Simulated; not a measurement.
**Ti4Si8F: single-point calculation (part 1 of 2)**

The run: single-point calculation of Ti4Si8F (slab, 13 atoms in the cell). Method and program: DFT, PBEsol, plane waves, PAW, Ueff = 8 eV on Ti d, no spin polarisation.

The structure derives from a Materials Project entry. Figures and captions count atoms from 1; the log counts them from 0 in places.

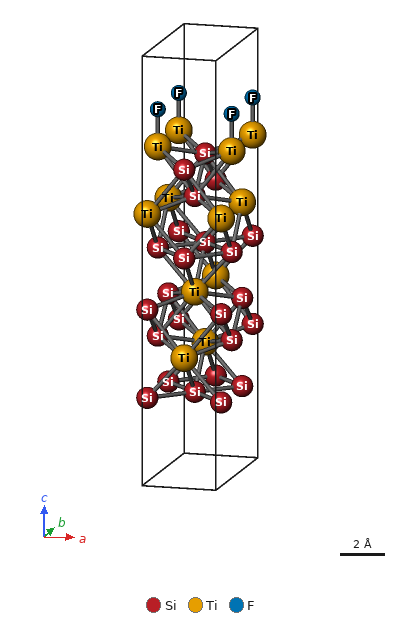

The input geometry (ball-and-stick view of the 1 × 2 repeat of the cell, with the vacuum cut short, seen slightly off an axis).

**Input file**
```yaml
crystal:
  lattice:
    - [3.5170496077, 0.0, 0.0]
    - [0.0, 3.5556151843, 0.0]
    - [0.0, 0.0, 30.382891045]
  atoms:
    - { symbol: Si, position: [0.0, 0.25, 0.2797627121] }
    - { symbol: Si, position: [0.5, 0.75, 0.2800089123] }
    - { symbol: Ti, position: [0.5, 0.25, 0.3446952118] }
    - { symbol: Si, position: [0.0, 0.75, 0.3633653496] }
    - { symbol: Si, position: [0.0, 0.25, 0.4160734522] }
    - { symbol: Ti, position: [0.5, 0.75, 0.43474359] }
    - { symbol: Si, position: [0.5, 0.25, 0.4987848577] }
    - { symbol: Si, position: [0.0, 0.75, 0.4996209365] }
    - { symbol: Ti, position: [0.0, 0.25, 0.5640590393] }
    - { symbol: Si, position: [0.5, 0.75, 0.582819811] }
    - { symbol: Si, position: [0.5, 0.25, 0.6359254122] }
    - { symbol: Ti, position: [0.0, 0.75, 0.6557639795] }
    - { symbol: F, position: [0.0, 0.75, 0.7133631337] }
basis:
  ecutwfc: 420
kpoints:
  mp_grid: { grid: [8, 8, 1], shift: [0.5, 0.5, 0.0] }
hamiltonian:
  xc: pbesol
  hubbard: { sites: [{ species: Ti, l: d, u_eff: 8.0 }], double_counting: amf }
scf:
  occupations: { method: gaussian, width: 0.1 }
  mixing: { algorithm: broyden, beta: 0.5, ndim: 8 }
output:
  forces: true
  eigenvalues: true
efield:
  axis: 3
  dipole_correction: true
  ramp_width: 0.04
```

Launched with:
```bash
dft run input.yaml --threads 1 --pin off --max-ram 2560MiB --backend cpu --events-out ev --progress --plain --runs-dir out
```

**Log**
```
Si: projections on atomic orbitals take those of the free atom [Ne] 3s2 3p2, of charge +0.00 (hamiltonian.pseudopotentials.projection_atoms); the dataset's partial waves leave at most 6.1e-8 of an orbital's norm unspanned inside its sphere
Ti: projections on atomic orbitals take those of the free atom [Ne] 3s2 3p6 3d2 4s2, of charge +0.00 (hamiltonian.pseudopotentials.projection_atoms); the dataset's partial waves leave at most 4.1e-7 of an orbital's norm unspanned inside its sphere
F: projections on atomic orbitals take those of the free atom [He] 2s2 2p5, of charge +0.00 (hamiltonian.pseudopotentials.projection_atoms); the dataset's partial waves leave at most 1.6e-8 of an orbital's norm unspanned inside its sphere
Engine: dft, x86_64-unknown-linux-gnu
Pseudopotentials: kind: paw
Pseudopotential: Si, paw, valence charge 4, recommended cutoff 420 eV (normal), Si.paw
Pseudopotential: Ti, paw, valence charge 12, recommended cutoff 420 eV (normal), Ti.paw
Pseudopotential: F, paw, valence charge 7, recommended cutoff 420 eV (normal), F.paw
Functional definition: PBEsol
  exchange = pbesol_x
  correlation = pbesol_c
Crystal: 13 atoms, lattice volume = 379.946 Å³
Basis set: ecut = 420 eV, 7413 PW (Γ), exchange–correlation on 48×48×432 points (8 copies of the dense FFT grid, shifted against one another)
Bands: 57, of which v1, the nominal top of the filled ones, is band 44 counted from 1 (43 counted from 0)
Symmetry: 4 space group operations
Space group: Pmm2 (ITA 25), of the structure as read, at distance tolerance 7.2e-5 Å
k-points: 16 of 64
Non-local potential: Si, projectors of the file, l = 0: 2, l = 1: 2, l = 2: 2
Non-local potential: Ti, projectors of the file, l = 0: 3, l = 1: 2, l = 2: 3, l = 3: 1
Non-local potential: F, projectors of the file, l = 0: 2, l = 1: 2, l = 2: 1
PAW form: soft (Blöchl's): semilocal exchange-correlation on the pseudo side does not see the compensation charge
PAW frozen core: Si, regenerated for the run's functional, and the local potential with it (the file was generated under x = pbe(κ = 0.804, μ = 0.2195149727645171), c = pbe(β = 0.06672455060314922))
PAW frozen core: Ti, regenerated for the run's functional, and the local potential with it (the file was generated under x = pbe(κ = 0.804, μ = 0.2195149727645171), c = pbe(β = 0.06672455060314922))
PAW frozen core: F, regenerated for the run's functional, and the local potential with it (the file was generated under x = pbe(κ = 0.804, μ = 0.2195149727645171), c = pbe(β = 0.06672455060314922))
PAW one-centre angular grid: Si, 110 points (default); XC on 64 Gauss nodes
PAW one-centre angular grid: Ti, 590 points (default); XC on 64 Gauss nodes
PAW one-centre angular grid: F, 110 points (default); XC on 64 Gauss nodes
Initial density: superposition of atomic densities (neutral atoms: chi_scale 0, normalization atom)
Initial wavefunctions: pseudopotential atomic-orbital guess
Functional: x = pbesol(κ = 0.804, μ = 0.12345679012345678), c = pbesol(β = 0.046)
SCF iter   1: F=—  HF=-15676.769570 eV  |F-HF|=—  |Δ(HF+E_count)|=         —  Δρ=3.94e-2  dr2=2.14e1  ethr=3.10e-3  p=0.000 e·Å  D=5.05e-7 V/Å  ΔV_dip=-0.00 eV  dr2_dipole=2.97e-1  V_vac-E_F(+/−)=7.80/7.80 eV  ⟨swp⟩=10.1  Hψ=5041  notcnv=0
efield: sawtooth ramp at fractional position 0.9766 (placed from the atoms, in the widest stretch of the axis that holds none; the zero of the levels goes with the place), width 0.0400; the density the first Hamiltonian is built on has a dipole p = 0.000 e·Å; the dipole correction subtracts the counter field D = 5.05e-7 V/Å, which shifts the + side's vacuum level by -0.00 eV against the − side's; the planar-averaged density in the ramp window peaks in size at 1.5e-6 e/Å³
preconditioner: auto → LDOS  [metal: Δε(μ)=0.051 eV  Ē_g=6.729 eV  σ=0.100 eV  W_gap=0.27  n_scr=64 (ndim 8)  ℏωp=13.9 eV  f_vac=0.468  D(μ)=4.89/eV (n_scr^D=14)  β=0.5 kept]
SCF iter   2: F=—  HF=-15675.919496 eV  |F-HF|=—  |Δ(HF+E_count)|=   8.50e-1  Δρ=3.75e-2  dr2=1.79e1  ethr=3.10e-3  p=-0.064 e·Å  D=-3.05e-2 V/Å  ΔV_dip=0.93 eV  dr2_dipole=5.88e0  V_vac-E_F(+/−)=7.81/6.89 eV  ⟨swp⟩=4.6  Hψ=2392  notcnv=0  defer=96  κ⁻¹=1.0e0(r=1)
SCF iter   3: F=—  HF=-15675.468995 eV  |F-HF|=—  |Δ(HF+E_count)|=   4.51e-1  Δρ=1.59e-2  dr2=8.04e0  ethr=3.10e-3  p=-0.016 e·Å  D=-7.76e-3 V/Å  ΔV_dip=0.24 eV  dr2_dipole=2.50e0  V_vac-E_F(+/−)=7.05/6.82 eV  ⟨swp⟩=3.4  Hψ=1728  notcnv=0  defer=84  κ⁻¹=2.1e-2(r=2)
SCF iter   4: F=—  HF=-15675.948056 eV  |F-HF|=—  |Δ(HF+E_count)|=   4.79e-1  Δρ=1.88e-2  dr2=2.69e0  ethr=3.10e-3  p=-0.105 e·Å  D=-5.00e-2 V/Å  ΔV_dip=1.52 eV  dr2_dipole=1.05e-1  V_vac-E_F(+/−)=7.25/5.73 eV  ⟨swp⟩=3.4  Hψ=1835  notcnv=0  defer=108  κ⁻¹=1.8e-2(r=3)
SCF iter   5: F=—  HF=-15675.903092 eV  |F-HF|=—  |Δ(HF+E_count)|=   4.50e-2  Δρ=7.02e-3  dr2=5.24e-1  ethr=3.09e-3  p=-0.107 e·Å  D=-5.09e-2 V/Å  ΔV_dip=1.54 eV  dr2_dipole=1.45e-4  V_vac-E_F(+/−)=6.88/5.34 eV  ⟨swp⟩=2.8  Hψ=1503  notcnv=0  defer=108  κ⁻¹=5.3e-3(r=4)
SCF iter   6: F=—  HF=-15675.948371 eV  |F-HF|=—  |Δ(HF+E_count)|=   4.53e-2  Δρ=4.82e-3  dr2=2.94e-1  ethr=6.03e-4  p=-0.121 e·Å  D=-5.76e-2 V/Å  ΔV_dip=1.75 eV  dr2_dipole=1.20e-2  V_vac-E_F(+/−)=6.97/5.22 eV  ⟨swp⟩=3.5  Hψ=1468  notcnv=0  defer=110  κ⁻¹=2.0e-3(r=5)
SCF iter   7: F=—  HF=-15675.988792 eV  |F-HF|=—  |Δ(HF+E_count)|=   4.04e-2  Δρ=4.33e-3  dr2=1.64e-1  ethr=3.37e-4  p=-0.132 e·Å  D=-6.28e-2 V/Å  ΔV_dip=1.91 eV  dr2_dipole=3.20e-2  V_vac-E_F(+/−)=6.96/5.05 eV  ⟨swp⟩=2.4  Hψ=1244  notcnv=0  defer=110  κ⁻¹=2.6e-4(r=6)
SCF iter   8: F=—  HF=-15676.009038 eV  |F-HF|=—  |Δ(HF+E_count)|=   2.02e-2  Δρ=3.65e-3  dr2=8.19e-2  ethr=1.89e-4  p=-0.133 e·Å  D=-6.32e-2 V/Å  ΔV_dip=1.92 eV  dr2_dipole=1.96e-2  V_vac-E_F(+/−)=6.93/5.01 eV  ⟨swp⟩=1.9  Hψ=1173  notcnv=0  defer=110  κ⁻¹=1.3e-4(r=7)
SCF iter   9: F=—  HF=-15676.036545 eV  |F-HF|=—  |Δ(HF+E_count)|=   2.75e-2  Δρ=2.69e-3  dr2=2.61e-2  ethr=9.41e-5  p=-0.128 e·Å  D=-6.08e-2 V/Å  ΔV_dip=1.85 eV  dr2_dipole=6.70e-3  V_vac-E_F(+/−)=6.88/5.03 eV  ⟨swp⟩=2.4  Hψ=1279  notcnv=0  defer=110  κ⁻¹=4.2e-5(r=8)
SCF iter  10: F=—  HF=-15676.050044 eV  |F-HF|=—  |Δ(HF+E_count)|=   1.35e-2  Δρ=1.95e-3  dr2=1.37e-2  ethr=3.01e-5  p=-0.123 e·Å  D=-5.85e-2 V/Å  ΔV_dip=1.78 eV  dr2_dipole=1.57e-3  V_vac-E_F(+/−)=6.86/5.08 eV  ⟨swp⟩=2.8  Hψ=1457  notcnv=0  defer=103  κ⁻¹=1.4e-4(r=8)
SCF iter  11: F=—  HF=-15676.066997 eV  |F-HF|=—  |Δ(HF+E_count)|=   1.70e-2  Δρ=8.57e-4  dr2=2.58e-3  ethr=1.58e-5  p=-0.120 e·Å  D=-5.70e-2 V/Å  ΔV_dip=1.73 eV  dr2_dipole=6.87e-5  V_vac-E_F(+/−)=6.82/5.09 eV  ⟨swp⟩=2.9  Hψ=1724  notcnv=0  defer=102  κ⁻¹=1.0e-4(r=8)
SCF iter  12: F=—  HF=-15676.068097 eV  |F-HF|=—  |Δ(HF+E_count)|=   1.10e-3  Δρ=4.30e-4  dr2=6.30e-4  ethr=2.96e-6  p=-0.122 e·Å  D=-5.79e-2 V/Å  ΔV_dip=1.76 eV  dr2_dipole=8.46e-5  V_vac-E_F(+/−)=6.84/5.08 eV  ⟨swp⟩=2.9  Hψ=1483  notcnv=0  defer=100  κ⁻¹=2.5e-4(r=8)
SCF iter  13: F=—  HF=-15676.068692 eV  |F-HF|=—  |Δ(HF+E_count)|=   5.95e-4  Δρ=2.53e-4  dr2=2.30e-4  ethr=7.24e-7  p=-0.121 e·Å  D=-5.74e-2 V/Å  ΔV_dip=1.74 eV  dr2_dipole=7.68e-6  V_vac-E_F(+/−)=6.84/5.10 eV  ⟨swp⟩=2.3  Hψ=1527  notcnv=0  defer=100  κ⁻¹=6.2e-4(r=8)
SCF iter  14: F=—  HF=-15676.069015 eV  |F-HF|=—  |Δ(HF+E_count)|=   3.23e-4  Δρ=1.50e-4  dr2=6.86e-5  ethr=2.64e-7  p=-0.121 e·Å  D=-5.74e-2 V/Å  ΔV_dip=1.75 eV  dr2_dipole=5.95e-6  V_vac-E_F(+/−)=6.84/5.09 eV  ⟨swp⟩=2.9  Hψ=1748  notcnv=0  defer=100  κ⁻¹=4.7e-4(r=8)
SCF iter  15: F=—  HF=-15676.069221 eV  |F-HF|=—  |Δ(HF+E_count)|=   2.06e-4  Δρ=9.67e-5  dr2=3.28e-5  ethr=7.88e-8  p=-0.121 e·Å  D=-5.74e-2 V/Å  ΔV_dip=1.75 eV  dr2_dipole=7.10e-6  V_vac-E_F(+/−)=6.84/5.09 eV  ⟨swp⟩=2.5  Hψ=1592  notcnv=0  defer=102  κ⁻¹=2.1e-4(r=8)
SCF iter  16: F=—  HF=-15676.069259 eV  |F-HF|=—  |Δ(HF+E_count)|=   3.85e-5  Δρ=7.67e-5  dr2=1.33e-5  ethr=3.77e-8  p=-0.121 e·Å  D=-5.75e-2 V/Å  ΔV_dip=1.75 eV  dr2_dipole=3.68e-7  V_vac-E_F(+/−)=6.84/5.09 eV  ⟨swp⟩=3.5  Hψ=1818  notcnv=0  defer=102  κ⁻¹=2.3e-4(r=8)
SCF iter  17: F=—  HF=-15676.069299 eV  |F-HF|=—  |Δ(HF+E_count)|=   4.01e-5  Δρ=4.30e-5  dr2=7.40e-6  ethr=1.53e-8  p=-0.121 e·Å  D=-5.75e-2 V/Å  ΔV_dip=1.75 eV  dr2_dipole=4.41e-8  V_vac-E_F(+/−)=6.84/5.09 eV  ⟨swp⟩=3.0  Hψ=1615  notcnv=0  defer=102  κ⁻¹=1.9e-4(r=8)
SCF iter  18: F=—  HF=-15676.069307 eV  |F-HF|=—  |Δ(HF+E_count)|=   7.43e-6  Δρ=3.36e-5  dr2=3.45e-6  ethr=8.51e-9  p=-0.121 e·Å  D=-5.75e-2 V/Å  ΔV_dip=1.75 eV  dr2_dipole=7.39e-9  V_vac-E_F(+/−)=6.84/5.09 eV  ⟨swp⟩=2.4  Hψ=1358  notcnv=0  defer=103  κ⁻¹=9.9e-5(r=8)
SCF iter  19: F=—  HF=-15676.069314 eV  |F-HF|=—  |Δ(HF+E_count)|=   7.50e-6  Δρ=2.27e-5  dr2=1.11e-6  ethr=3.96e-9  p=-0.121 e·Å  D=-5.75e-2 V/Å  ΔV_dip=1.75 eV  dr2_dipole=6.61e-9  V_vac-E_F(+/−)=6.84/5.09 eV  ⟨swp⟩=2.8  Hψ=1719  notcnv=0  defer=103  κ⁻¹=1.3e-4(r=8)
SCF iter  20: F=—  HF=-15676.069318 eV  |F-HF|=—  |Δ(HF+E_count)|=   3.45e-6  Δρ=1.65e-5  dr2=7.24e-7  ethr=1.27e-9  p=-0.121 e·Å  D=-5.75e-2 V/Å  ΔV_dip=1.75 eV  dr2_dipole=1.14e-7  V_vac-E_F(+/−)=6.84/5.09 eV  ⟨swp⟩=2.9  Hψ=1695  notcnv=0  defer=103  κ⁻¹=3.6e-4(r=8)
SCF iter  21: F=—  HF=-15676.069320 eV  |F-HF|=—  |Δ(HF+E_count)|=   2.66e-6  Δρ=1.15e-5  dr2=4.68e-7  ethr=8.32e-10  p=-0.121 e·Å  D=-5.75e-2 V/Å  ΔV_dip=1.75 eV  dr2_dipole=7.66e-8  V_vac-E_F(+/−)=6.84/5.09 eV  ⟨swp⟩=3.1  Hψ=1713  notcnv=0  defer=103  κ⁻¹=9.0e-5(r=8)
SCF iter  22: F=—  HF=-15676.069322 eV  |F-HF|=—  |Δ(HF+E_count)|=   1.37e-6  Δρ=8.49e-6  dr2=1.64e-7  ethr=5.38e-10  p=-0.121 e·Å  D=-5.76e-2 V/Å  ΔV_dip=1.75 eV  dr2_dipole=4.87e-9  V_vac-E_F(+/−)=6.84/5.09 eV  ⟨swp⟩=2.9  Hψ=1757  notcnv=0  defer=103  κ⁻¹=4.0e-4(r=8)
SCF iter  23: F=—  HF=-15676.069323 eV  |F-HF|=—  |Δ(HF+E_count)|=   1.05e-6  Δρ=6.12e-6  dr2=1.69e-7  ethr=1.15e-10  p=-0.121 e·Å  D=-5.76e-2 V/Å  ΔV_dip=1.75 eV  dr2_dipole=3.17e-8  V_vac-E_F(+/−)=6.84/5.09 eV  ⟨swp⟩=22.4  Hψ=6361  notcnv=0  κ⁻¹=2.3e-4(r=8)
SCF iter  24: F=—  HF=-15676.069323 eV  |F-HF|=—  |Δ(HF+E_count)|=   2.46e-7  Δρ=5.76e-6  dr2=8.35e-8  ethr=1.15e-10  p=-0.121 e·Å  D=-5.76e-2 V/Å  ΔV_dip=1.75 eV  dr2_dipole=6.53e-9  V_vac-E_F(+/−)=6.84/5.09 eV  ⟨swp⟩=4.1  Hψ=3595  notcnv=0  κ⁻¹=3.9e-4(r=8)
SCF iter  25: F=-15676.069323 eV  HF=-15676.069323 eV  |F-HF|=9.53e-8  |Δ(HF+E_count)|=   3.33e-7  Δρ=4.60e-6  dr2=4.04e-8  ethr=9.60e-11  p=-0.121 e·Å  D=-5.76e-2 V/Å  ΔV_dip=1.75 eV  dr2_dipole=8.33e-11  V_vac-E_F(+/−)=6.84/5.09 eV  ⟨swp⟩=7.9  Hψ=3694  notcnv=0
SCF 1 converged in 25 iterations: F = -15676.069323 eV  dr2 = 4.04e-8
  greatest PAW one-centre occupation: 0.999 electrons in one spin orbital (limit 2), on the Ti atom at site 11 (counted from 0), in its partial waves of l = 0
```

The run behind this (13 atoms in its input) took 99 s (wall time) on one thread of AMD EPYC 7R43 (Zen 3), with a peak memory of 0.85 GiB. The host was shared, so the time is rough. The program was a development build.
